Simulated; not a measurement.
Single-point calculation, with input and output: Zr₂Au

The run: single-point calculation of Zr₂Au (3 atoms in the cell). Method and program: DFT PBE, scalar-relativistic, plane waves, PAW, no spin polarisation.

The structure derives from an entry of the Crystallography Open Database. It belongs to a series of runs on one base structure; here: as before, with the keys of group limits set back to the reference's. Figures and captions count atoms from 1; the log counts them from 0 in places.

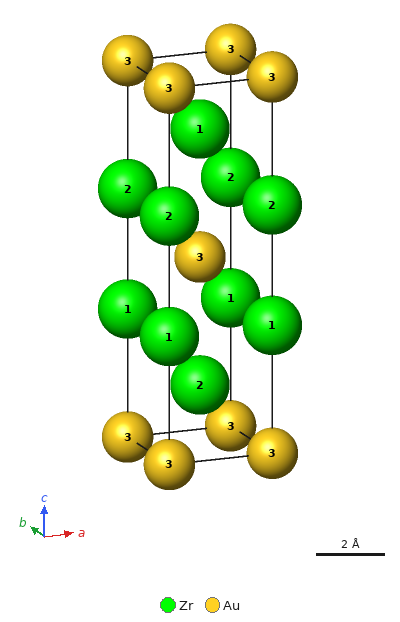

Fig. 1: The structure (spheres-only view of the cell 2 times as large as that of the calculation, set on its symmetry axes, seen slightly off an axis; atoms are numbered from 1 in the order of the input).

Input file:
```yaml
crystal:
  lattice:
    - [-1.636, 1.636, 5.75]
    - [1.636, -1.636, 5.75]
    - [1.636, 1.636, -5.75]
  atoms:
    - { symbol: Zr, position: [0.34, 0.34, 0.0] }
    - { symbol: Zr, position: [0.66, 0.66, 0.0] }
    - { symbol: Au, position: [0.0, 0.0, 0.0] }
basis:
  ecutwfc: 420
kpoints:
  mp_grid: { grid: [6, 6, 6] }
hamiltonian:
  xc: pbe
scf:
  occupations: { method: gaussian, width: 0.1 }
  max_iter: 62
output:
  forces: true
  stress: false
  eigenvalues: true
```

Run as:
```bash
dft run input.yaml --threads 1 --pin off --max-ram 1331MiB --backend cpu --events-out ev --progress --plain --runs-dir out
```

What the program printed:
```
basis.fft_grid_basis auto: the FFT boxes are laid along the combinations [[1, 0, 1], [0, 1, 1], [0, 0, 1]] of the cell's own vectors, 3.272, 3.272 and 6.198 Å long. The dense box has 24×24×45 points. Along the cell's own vectors, as sized, it would have 45×45×45, 3.52 times as many. Of the 16 symmetry operations that the crystal satisfies within crystal.symmetry.tolerance (time reversal apart; of a slab, those that keep its plane) the dense box along the cell's own vectors carries 16, and the one as laid loses 12 of those. basis.fft_grid_basis: typed keeps the cell's own vectors: state it where this run's energies or levels are differenced outside the engine with another run's, or held beside a run that keeps those vectors.
Engine: dft, x86_64-unknown-linux-gnu
Pseudopotentials: kind: paw
Pseudopotential: Zr, paw, valence charge 12, recommended cutoff 420 eV (normal), Zr.paw
Pseudopotential: Au, paw, valence charge 19, recommended cutoff 420 eV (normal), Au.paw
Functional definition: PBE
  parameter kappa = 0.804
  parameter beta = 0.06672455060314922
  exchange = pbe_x(kappa = kappa, mu = beta*pi^2/3)
  correlation = pbe_c(beta = beta)
Crystal: 3 atoms, lattice volume = 61.559 Å³
Basis set: ecut = 420 eV, 1215 PW (Γ), FFT grids on a1+a3, a2+a3, a3, exchange–correlation on 48×48×90 points (8 copies of the dense FFT grid, shifted against one another)
Bands: 26, of which v1, the nominal top of the filled ones, is band 22 counted from 1 (21 counted from 0)
Symmetry: 16 space group operations
Space group: I4/mmm (ITA 139), of the structure as read, at distance tolerance 3.9e-5 Å
k-points: 30 of 216
Non-local potential: Zr, projectors of the file, l = 0: 3, l = 1: 2, l = 2: 2, l = 3: 2
Non-local potential: Au, projectors of the file, l = 0: 3, l = 1: 2, l = 2: 2, l = 3: 1
PAW form: soft (Blöchl's): semilocal exchange-correlation on the pseudo side does not see the compensation charge
PAW one-centre angular grid: Zr, 590 points (default); XC on 64 Gauss nodes
PAW one-centre angular grid: Au, 590 points (default); XC on 64 Gauss nodes
Initial density: superposition of atomic densities (neutral atoms: chi_scale 0, normalization atom), corrected by the library's trained network
Initial wavefunctions: pseudopotential atomic-orbital guess
Functional: x = pbe(κ = 0.804, μ = 0.2195149727645171), c = pbe(β = 0.06672455060314922)
SCF iter   1: F=—  HF=-21518.258300 eV  |F-HF|=—  |Δ(HF+E_count)|=         —  Δρ=4.83e-3  dr2=9.23e-3  ethr=1.77e-3  ⟨swp⟩=3.9  Hψ=2663  notcnv=0
preconditioner: auto → Kerker (q_TF=auto, 2.570 Å⁻¹)  [metal: Δε(μ)=0.079 eV  Ē_g=5.183 eV  σ=0.100 eV  W_gap=0.42  n_scr=20 (ndim 8)  ℏωp=20.6 eV  f_vac=0.000  D(μ)=2.05/eV (n_scr^D=12)]
SCF iter   2: F=—  HF=-21518.260174 eV  |F-HF|=—  |Δ(HF+E_count)|=   1.87e-3  Δρ=2.89e-3  dr2=3.68e-3  ethr=2.15e-5  ⟨swp⟩=2.1  Hψ=1099  notcnv=0
SCF iter   3: F=—  HF=-21518.260700 eV  |F-HF|=—  |Δ(HF+E_count)|=   5.26e-4  Δρ=3.52e-4  dr2=6.45e-5  ethr=8.55e-6  ⟨swp⟩=2.4  Hψ=1031  notcnv=0
SCF iter   4: F=—  HF=-21518.260701 eV  |F-HF|=—  |Δ(HF+E_count)|=   5.17e-7  Δρ=8.57e-5  dr2=3.78e-6  ethr=1.50e-7  ⟨swp⟩=2.1  Hψ=1028  notcnv=0
SCF iter   5: F=—  HF=-21518.260701 eV  |F-HF|=—  |Δ(HF+E_count)|=   4.29e-7  Δρ=2.61e-5  dr2=3.58e-7  ethr=8.80e-9  ⟨swp⟩=2.4  Hψ=1241  notcnv=0
SCF iter   6: F=-21518.260701 eV  HF=-21518.260701 eV  |F-HF|=3.51e-8  |Δ(HF+E_count)|=   1.43e-8  Δρ=8.37e-6  dr2=5.16e-8  ethr=2.33e-10  ⟨swp⟩=5.5  Hψ=2839  notcnv=0
SCF 1 converged in 6 iterations: F = -21518.260701 eV  dr2 = 5.16e-8
  greatest PAW one-centre occupation: 1.000 electrons in one spin orbital (limit 2), on the Au atom at site 2 (counted from 0), in its partial waves of l = 0
```

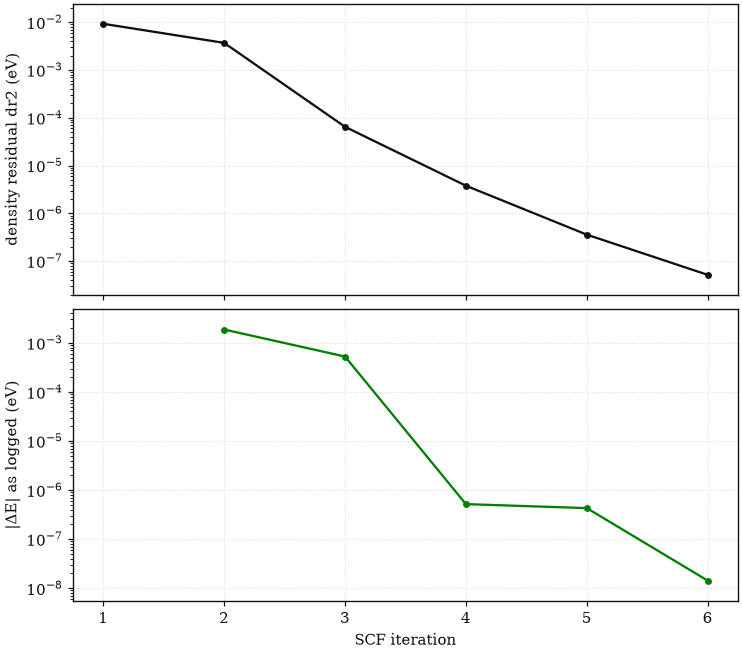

Fig. 2: Convergence of the self-consistent field: density residual dr2 and size of the energy change against the SCF iteration. The residual falls at every step.

```
SCF converged after 6 iterations
Free energy (F): -21518.260701 eV
Harris-Foulkes:  -21518.260701 eV  (|F-HF|=3.51e-8)
Internal energy: -21518.250332 eV  (E = F + TS)
E sigma→0 (E₀):  -21518.255517 eV
Entropy (-TS):   -0.010370 eV (-3.457 meV/atom)
Fermi energy:    16.632983 eV
--- Per-component energies (eV) ---
  E_band       = -435.412208
  E_kinetic    = 1271.935352
  E_local      = -3459.070452  (includes V_loc(G=0)·N_el)
  E_nonlocal   = 230.684278
  E_hartree    = 1350.703982
  E_xc         = -553.367812
  E_vxc        = -659.794947  (∫ρ·V_xc dr)
  E_paw        = -15613.175960  (= ΣΔE_a)
  E_vpaw       = -520.588501  (= ΣTr[D̂ρ^β])
  E_aug_tail   = 0.001456  (compensation charges beyond the density's cutoff)
  E_ewald      = -4745.961174
  E_smearing   = -0.010370  (= −TS)
  E_closure    = -0.000000  (closes the sum)
  Σ components = -21518.260701   (vs F -21518.260701, Δ=0.00e0)
--- Forces (eV/Å), atoms counted from 1 ---
  atom   1  Zr     0.00000000    -0.00000000    -0.09404497
  atom   2  Zr     0.00000000    -0.00000000     0.09404497
  atom   3  Au    -0.00000000     0.00000000    -0.00000000
  max |Σ_I F_I| component: 4.16e-17 eV/Å
--- Band table (eV; the first three rows and the last of 30) ---
  k-point 0: bands = ["-89.7341", "-41.1516", "-41.1516", "-41.1116", "-32.3774", "-32.2394", "-10.6730", "-10.2694", "-10.2694", "-10.0886", "-10.0156", "-10.0156", "8.8342", "10.5498", "10.9322", "11.9084", "11.9084", "12.2945", "13.3662", "14.6499", "16.0623", "17.2542", "18.3036", "18.3036", "19.1130", "19.1685"]
  k-point 1: bands = ["-89.7338", "-41.1574", "-41.1571", "-41.1104", "-32.3422", "-32.2379", "-10.6360", "-10.3853", "-10.3837", "-10.1557", "-10.0935", "-10.0305", "9.8001", "10.9543", "11.3015", "11.5986", "11.6309", "11.8871", "14.4037", "15.3147", "15.4504", "17.3292", "17.4019", "18.0642", "18.1166", "18.5010"]
  k-point 2: bands = ["-89.7333", "-41.1684", "-41.1682", "-41.1081", "-32.2723", "-32.2350", "-10.6569", "-10.6102", "-10.4284", "-10.3121", "-10.2461", "-10.0924", "10.8020", "11.1556", "11.2060", "11.4358", "12.0680", "12.3905", "14.8699", "15.5613", "15.8712", "16.5963", "17.0028", "18.5577", "18.5882", "19.2811"]
  k-point 29: bands = ["-89.7341", "-41.1516", "-41.1516", "-41.1116", "-32.3715", "-32.2454", "-10.5877", "-10.2712", "-10.2712", "-10.1823", "-10.0136", "-10.0136", "9.4447", "10.4990", "10.9343", "11.9065", "11.9065", "11.9366", "12.2998", "15.1406", "15.9678", "16.6576", "17.4645", "17.4645", "19.5443", "19.6619"]
```

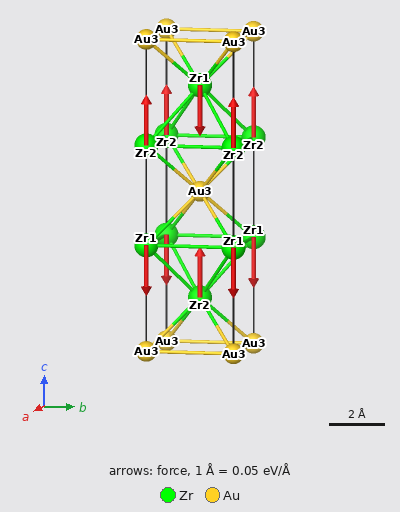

Fig. 3: Forces on the atoms as red arrows (ball-and-stick view of the cell 2 times as large as that of the calculation, set on its symmetry axes, seen slightly off an axis; atoms are numbered from 1 in the order of the input). The largest act on Zr1, Zr2 (0.09 eV/Å). The geometry is not a stationary point of this energy.

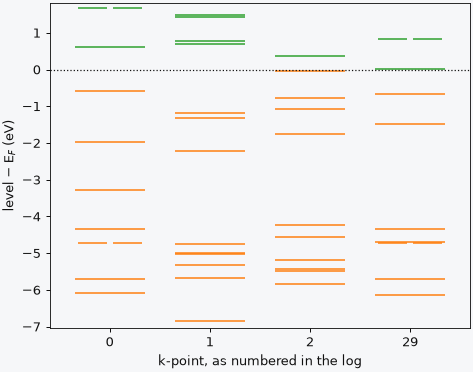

Fig. 4: Kohn–Sham levels near the Fermi level (dotted) at the few k-points that the log prints; levels within 0.02 eV of each other stand side by side. The system is metallic on the full mesh.

Summary:

```csv
quantity,value
outcome,converged
space group (tolerance 0.01 Å),I4/mmm (139)
electrons treated,43
free energy,−21518.2607 eV
Fermi energy,16.633 eV
gap on the k-point mesh,none (metallic)
largest force (length of the vector),0.094 eV/Å
hardware,"1 thread of an x86-64 CPU, shared host"
wall time,7.5 s (CPU time 4.1 s; the host was busy)
peak memory,0.36 GiB
```

Notes:

Spin–orbit coupling is left out, which matters for Au.
